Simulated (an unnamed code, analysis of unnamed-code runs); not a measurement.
# The vacancy V_H in MgH2 (P4_2/mnm) at charge 0, part 2 of 2

How does the lattice of MgH2 (P4_2/mnm) respond to V_H at charge 0, and which states lie at the filling edge? The model is a cell of 72 host atoms with 1 H taken out.

unnamed code; plane-wave PAW DFT, PBE; relaxation and single points of a defect supercell.

So far: Set-up; Geometry, PBE.

## Step 3: Single point on the relaxed structure

Level of this step: plane-wave PAW DFT, PBE; single point of a neutral defect supercell on the structure relaxed with PBE (unnamed code).

This run also reports how far each state near the gap is spread, and the spin density at the nuclei.

q0_M1.point/input.yaml reads:

```yaml
crystal:
  checkpoint: "../q0_M1.relax_smeared.run"
  host: checkpoint
basis:
  ecutwfc: 420
  xc_grid: 2
hamiltonian:
  xc: pbe
kpoints:
  mp_grid: { grid: [1, 1, 1] }
magnetization:
  spin_polarized: true
  initial_magnetization: 1
  spin_locking: { lock_magnetization: hard }
scf:
  occupations: { method: fermi_dirac, width: 0.01 }
  max_iter: 60
output:
  forces: true
  eigenvalues: true
  charged_corrections:
    epsilon: [4.16, 4.16, 4.21]
    static_epsilon: [11.89, 11.89, 8.5]
    defect_position: [0.402172, 0.597828, 0.5]
  eigenstates: { localisation: true }
  populations: true
  efg: {}
  band_densities: [{ bands: [v1, v1] }, { bands: [c1, c1] }]
  write_density: true
  write_potential: true
  volumetric_format: npy
  elf: true
checkpoint:
  read: "../q0_M1.relax_smeared.run"
  write: "../q0_M1.point.run"
  compress: false
  write_wavefunctions: false
  write_every: 100000
```

The run is started by

```
dft run input.yaml --threads 4 --pin off --max-ram 7536MiB --backend cpu --events-out ev --progress --plain --runs-dir out
```

Numbers of over 12 decimals in the logs are rounded to 6 here.

The log of the run:

```text
[...]
crystal.checkpoint: the structure is that of <dir>, a `relax` run, at its step 5: its result, under pbe at a charge of 0 e; 71 atoms read, 0 with a starting moment; crystal.structure_sha256 for this input is
[...]
Crystal: 71 atoms, lattice volume = 737.467 Å³
Basis set: ecut = 420 eV, 14371 PW (Γ), exchange–correlation on 128×128×128 points (8 copies of the dense FFT grid, shifted against one another)
Bands: 215, of which v1, the nominal top of the filled ones, is band 144 counted from 1 (143 counted from 0)
Symmetry: 1 space group operations
[...]
k-points: 1
[...]
Starting moments: Σ|m| = 1 μB on 71 of 71 sites; this step starts from the density that it was given
[...]
SCF iter   1: F=—  HF=-46927.946663 eV  |F-HF|=—  |Δ(HF+E_count)|=         —  Δρ=4.65e-7 (↑4.65e-7 ↓4.62e-7)  dr2=5.78e-9  dr2_m=3.77e-11  M=1.000 μB ∫|m|=1.066 μB  β_m=0.30  ethr=6.38e-12  ⟨swp⟩=5.0  Hψ=1056  notcnv=0
[...]
SCF iter   2: F=-46927.946663 eV  HF=-46927.946663 eV  |F-HF|=4.03e-9  |Δ(HF+E_count)|=   2.59e-9  Δρ=3.52e-7 (↑3.52e-7 ↓3.50e-7)  dr2=3.56e-9  dr2_m=2.27e-11  M=1.000 μB ∫|m|=1.066 μB  ethr=2.01e-12  ⟨swp⟩=5.0  Hψ=1394  notcnv=0
SCF 1 converged in 2 iterations: F = -46927.946663 eV  dr2 = 3.56e-9
[...]
SCF converged after 2 iterations
Magnetization: 1.0000 μB (144.0000 up, 143.0000 down)
Absolute magnetization: 1.0653 μB (∫|ρ↑−ρ↓|, with the PAW one-centre terms)
[...]
Per-site moments (μB) at R_I (Å): [(0.000933463, 0.802288), (0.000395402, 0.801366), (0.00205979, 0.804341), [... 68 left out ...]
Free energy (F): -46927.946663 eV
[...]
Internal energy: -46927.946663 eV  (E = F + TS)
E sigma→0 (E₀):  -46927.946663 eV
Fermi energy:    4.749530 (↑ 5.337550, ↓ 3.395320) eV
[...]
--- Forces (eV/Å), atoms counted from 1 ---
  atom   1  Mg    -0.00043535     0.00005148     0.00021277
  atom   2  Mg     0.00088099    -0.00095203    -0.00027721
  [... 22 atoms left out ...]
  atom  25  Mg     0.00031220    -0.00082099    -0.00002709
  [... 1 atom left out ...]
  atom  27  H      0.00011889     0.00014476    -0.00064146
  atom  28  H      0.00006951    -0.00025562    -0.00011864
  [... 3 atoms left out ...]
  atom  32  H      0.00016265     0.00029275     0.00067024
  [... 1 atom left out ...]
  atom  34  H     -0.00025857    -0.00021581     0.00040405
  [... 12 atoms left out ...]
  atom  47  H     -0.00138515     0.00052858    -0.00005118
  [... 13 atoms left out ...]
  atom  61  Mg    -0.00019910     0.00002827    -0.00067175
  [... 2 atoms left out ...]
  atom  64  H      0.00000050     0.00019439    -0.00033336
  [... 2 atoms left out ...]
  atom  67  Mg    -0.00079834     0.00065080     0.00077020
  [... 2 atoms left out ...]
  atom  70  H      0.00043832     0.00048329    -0.00025138
  [... 1 atom left out ...]
  max |Σ_I F_I| component: 3.09e-5 eV/Å
--- PAW observables at the nuclei: V_zz in 10²¹ V/m², potentials from the cell's mean, atoms counted from 1 ---
  [... 48 lines on atoms farther from the defect left out ...]
  atom  25  Mg V_zz =    -0.904815   η = 0.5020   by run symmetry: allowed
            electrostatic potential = -1097.028668 V   contact ρ = 7797.307751 e/Å³   contact ρ_s (e/Å³): all electrons +0.657976, valence +0.650927
  [... 2 lines on atoms farther from the defect left out ...]
  atom  27  H  V_zz =    -0.526392   η = 0.6074   by run symmetry: allowed
[...]
atom  28  H  V_zz =    -0.526527   η = 0.6080   by run symmetry: allowed
[...]
atom  32  H  V_zz =    -0.526376   η = 0.6077   by run symmetry: allowed
[...]
atom  34  H  V_zz =    -0.526568   η = 0.6072   by run symmetry: allowed
[...]
atom  47  H  V_zz =    -0.497476   η = 0.3788   by run symmetry: allowed
[...]
atom  61  Mg V_zz =    +0.863206   η = 0.3546   by run symmetry: allowed
[...]
atom  64  H  V_zz =    -0.518218   η = 0.5971   by run symmetry: allowed
[...]
atom  67  Mg V_zz =    +0.863434   η = 0.3542   by run symmetry: allowed
[...]
atom  70  H  V_zz =    -0.518223   η = 0.5975   by run symmetry: allowed
[...]
--- Band table (eV) ---
[...]
--- Löwdin populations: 71 sites ---
  site symbol       q [e]    m [muB]
     0     Mg      8.5512     0.0033
     1     Mg      8.5492     0.0003
  [... 22 atoms left out ...]
    24     Mg      8.6735     0.1452
  [... 1 atom left out ...]
    26      H      1.6852     0.0112
    27      H      1.6852     0.0112
  [... 3 atoms left out ...]
    31      H      1.6852     0.0112
  [... 1 atom left out ...]
    33      H      1.6852     0.0112
  [... 12 atoms left out ...]
    46      H      1.6823     0.0403
  [... 13 atoms left out ...]
    60     Mg      8.6817     0.1426
  [... 2 atoms left out ...]
    63      H      1.6849     0.0114
  [... 2 atoms left out ...]
    66     Mg      8.6816     0.1425
  [... 2 atoms left out ...]
    69      H      1.6849     0.0114
  [... 1 atom left out ...]
  spilling = 0.007066 (of n_electrons = 287.000000)
--- Band densities, each state counted as filled ---
  window                                       electrons  max residual (eV)  cut levels
  bands: [v1, v1]                    1.000000 + 1.000000             6.0e-5           0
  bands: [c1, c1]                    1.000000 + 1.000000             1.2e-5           0
```

Run time: 11 s. Hardware: 4 threads of Intel Xeon Platinum 8375C at 2.90GHz (Ice Lake), shared host; peak memory 1.3 GiB; 39 s of CPU time.

From eigenstates.tsv, first k-point; energies on the run's zero. The participation number counts the atoms that a state is spread over, of 71; bands count from 0.

```csv
spin,band,energy (eV),occupation,participation,largest share on,share
down,137,1.411,1.00,17.3,H27,0.07
down,138,1.413,1.00,17.6,H47,0.11
down,139,1.413,1.00,17.7,H65,0.12
down,140,1.414,1.00,17.2,H11,0.08
down,141,1.418,1.00,17.6,H10,0.14
down,142,1.418,1.00,17.8,H18,0.11
down,143,5.357,0.00,16.4,Mg61,0.13
down,144,6.568,0.00,58.6,H47,0.02
down,145,6.873,0.00,57.4,Mg2,0.03
down,146,6.947,0.00,43.7,Mg26,0.05
down,147,6.952,0.00,42.0,Mg7,0.07
up,138,1.396,1.00,17.1,H50,0.09
up,139,1.398,1.00,17.2,H39,0.07
up,140,1.404,1.00,15.3,H38,0.12
up,141,1.405,1.00,18.5,H10,0.10
up,142,1.412,1.00,17.2,H18,0.08
up,143,4.142,1.00,11.4,Mg25,0.16
up,144,6.534,0.00,59.0,H9,0.02
up,145,6.852,0.00,63.9,Mg55,0.02
up,146,6.934,0.00,47.5,Mg67,0.05
up,147,6.936,0.00,50.4,Mg25,0.05
up,148,6.956,0.00,45.1,Mg31,0.04
```

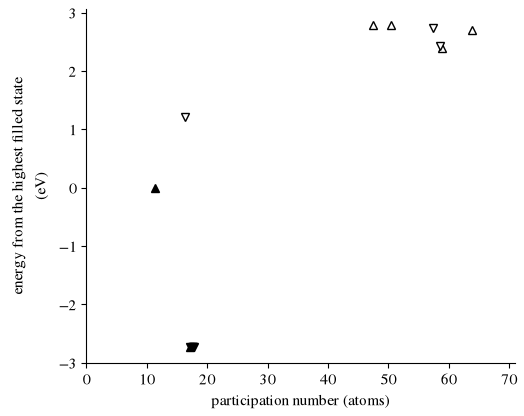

States next to the filling edge at the first k-point: energy against spread. Filled marks are occupied, open marks empty; triangles up and down are the spins.

Under PBE at the zone centre alone, the highest filled state is spin up, spread over 11 of 71 atoms, and the lowest empty one, 1.22 eV above it, is spin down, spread over 16 of 71 atoms.

Valence electrons by atom (Löwdin), nearest atoms first, with the excess over far atoms of the same element, which can also hold differences between inequivalent host sites (the log counts sites from 0):

```csv
atom,distance from the centre (Å),electrons,excess
Mg25,1.95,8.674,0.122
Mg67,1.97,8.682,0.130
Mg61,1.97,8.682,0.130
H47,2.47,1.682,-0.006
H32,2.75,1.685,-0.004
H34,2.75,1.685,-0.004
H70,2.75,1.685,-0.004
H27,2.75,1.685,-0.004
```

The atoms' spheres hold 0.20 of the 1 μB, none over 0.03 μB.

Isotropic hyperfine couplings from the contact spin densities (Fermi contact term with core polarisation, no dipolar part), the largest:

```csv
atom,isotope,distance from the centre (Å),contact spin density (e/Å³),A (MHz)
H47,1H,2.47,0.0568,37.6
Mg61,25Mg,1.97,0.798,-32.4
Mg67,25Mg,1.97,0.796,-32.3
Mg25,25Mg,1.95,0.658,-26.7
H27,1H,2.75,0.0238,15.8
H28,1H,2.75,0.0238,15.7
H34,1H,2.75,0.0238,15.7
H32,1H,2.75,0.0238,15.7
H9,1H,2.76,0.0229,15.2
H15,1H,2.76,0.0229,15.2
```

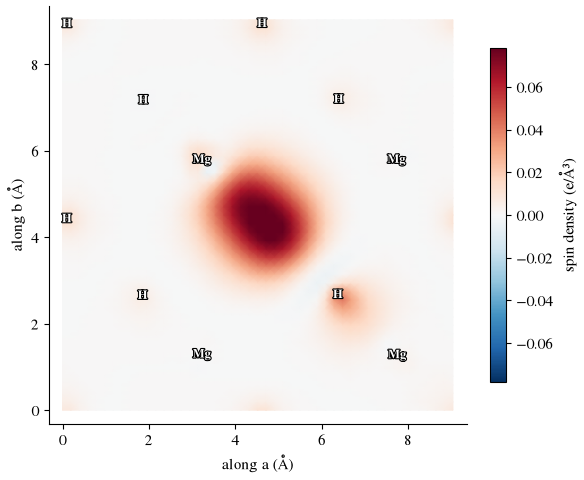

Spin density in the ab plane at fractional z = 0.500, through the centre, with atoms of Mg and H within 0.45 Å of it.

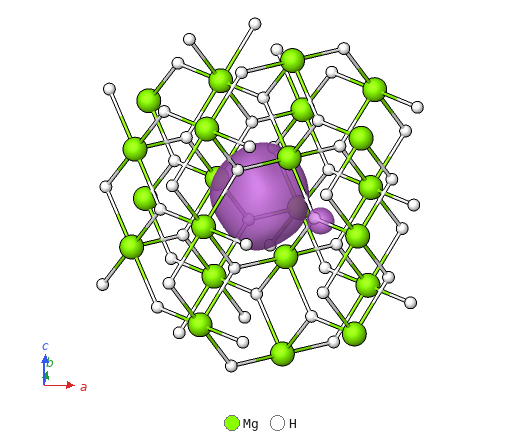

Surface of spin density = 0.019 e/Å³, which holds about 50 % of the integral of its size. Atoms within 5.5 Å of the centre are drawn.

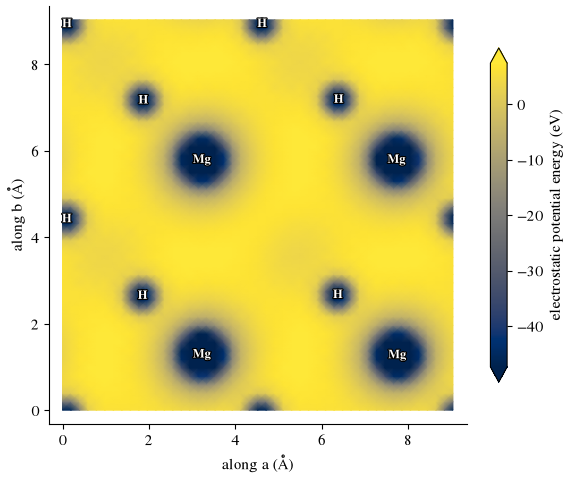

Electrostatic potential energy in the ab plane at fractional z = 0.500, through the centre, with atoms of Mg and H within 0.45 Å of it. With pseudopotentials it is smooth inside the atoms' cores, unlike the true potential.

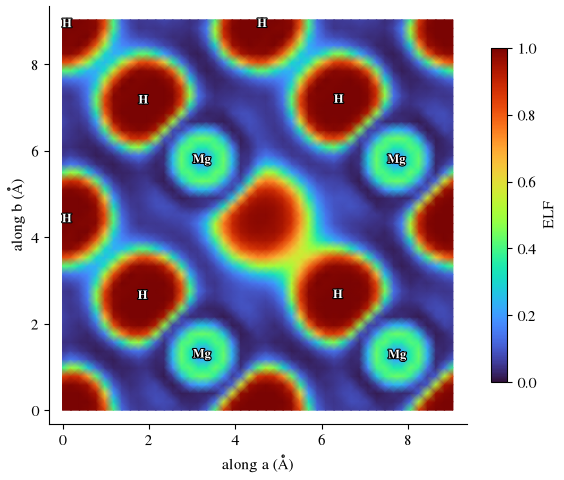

ELF in the ab plane at fractional z = 0.500, through the centre, with atoms of Mg and H within 0.45 Å of it. It is the smooth field of the valence electrons, not physical close to the nuclei.

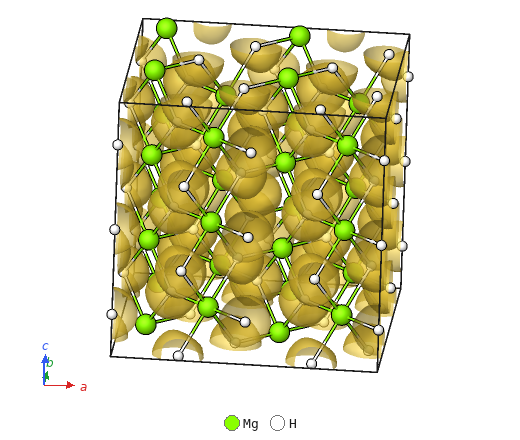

Surface of ELF = 0.85. Bonds to atoms that aren't drawn are left out.

From the caveats of place-levels on the PBE run of this state at the zone centre alone, each cut to its opening words:

- charge 0 (1 μB): its only k-point is the zone centre, where a defect's energies can be off by tenths of an eV or more
- charge 0 (1 μB): flagged: stability check not made

## Step 4: Outcome

```
charge                                                                 : 0
total moment                                                           : 1.00 μB, locked in the input
energy gained in the first finished relaxation of this state as set up : 0.36 eV, from the randomly displaced start
largest displacement from the ideal sites                              : 0.02 Å
atoms nearest to the centre                                            : Mg 1.95, Mg 1.97, Mg 1.97, H 2.47, H 2.75, H 2.75, H 2.75, H 2.75, H 2.75, H 2.75, H 2.76, H 2.76 Å
highest filled state at the first k-point                              : spin up, spread over 11 of 71 atoms
lowest empty state at the first k-point                                : 1.22 eV above it, spin down, spread over 16 of 71 atoms
largest contact hyperfine coupling                                     : 38 MHz (1H, H47)
```

**Reading.** At charge 0 the cell relaxes by 0.36 eV from its start (a figure that depends in part on that start) in its first finished relaxation; after the last one (PBE) atoms stand up to 0.02 Å from the ideal sites; at the first k-point the highest filled state is spread over 11 of 71 atoms and the lowest empty one lies 1.22 eV above it. place-levels (PBE) holds charge 0 at 1 μB, and puts (+1/0) at 2.63 eV above the valence top, with a gap of 3.72 eV. The energy fell by 0.362 eV from the randomly displaced start; against the sites as typed, H47 ends farthest off, by 0.02 Å, once the mean shift is taken out. Limits: sampling at the zone centre alone can move energies of charged and open-shell states by tenths of an eV or more in cells of this size; PBE makes the gap too small and tends to spread out bound carriers.

[Logs are printed without paths, hosts, clocks, repeated set-up lines and the standing remarks that a program may print on its own settings, such as how far it seeks lower states.]

[Hosts, paths, dates, database ids (printed as entryN), source tags and the programs' standing remarks are cut or masked in the printed files.]

[A defect's name tells the site on which it was built; relaxed atoms can leave that site.]

[For some hosts the program warned that the k-mesh of the response run may be too coarse for force constants and the static dielectric constant; such warnings are not shown here.]
